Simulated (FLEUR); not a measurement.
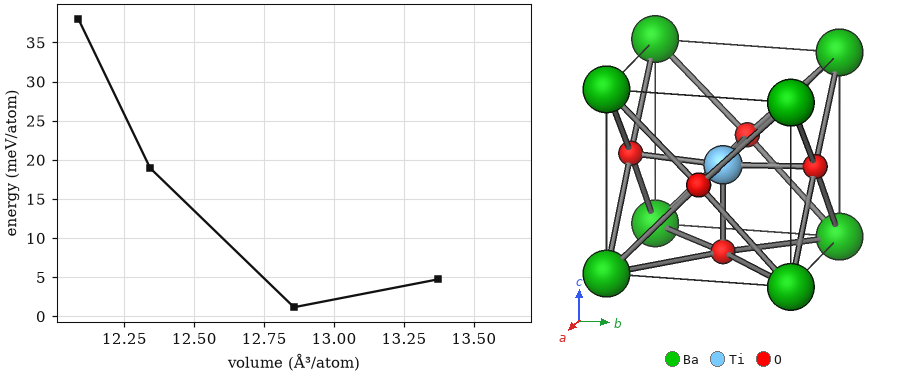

The plot gives the computed energy against volume for BaTiO₃, space group P4mm (No. 99). The conventional cell is drawn beside the plot.

Starting cell:
```
Ba Ti O
1.0
     3.99980    0.00000    0.00000
     0.00000    3.99980    0.00000
     0.00000    0.00000    4.01800
Ba Ti O
1 1 3
Direct
  0.00000 0.00000 0.00000
  0.50000 0.50000 0.49000
  0.00000 0.50000 0.51700
  0.50000 0.00000 0.51700
  0.50000 0.50000 0.01900
```

Method: all-electron LAPW DFT, no spin polarisation; energies at scaled volumes of the given cell, shape and fractions fixed, counted from the fit's minimum, third-order Birch-Murnaghan fit (FLEUR MaX-R8.1 (later development tree)). Level: PBE.

k mesh 7×7×7; occupations Fermi–Dirac; smearing width 0.05 eV; potentials all electron; program settings basis FLAPW, kmax 4.5 1/bohr.

The point at volume 13.63 Å³/atom is left out of the plot. What does the calculation give there?

| volume (Å³/atom) | energy (meV/atom) |
| --- | --- |
| 13.63 | 14.11 |

Caveats: small basis for a fit; shape and atomic fractions are frozen while scaling, which makes layered, chain and framework solids too stiff.
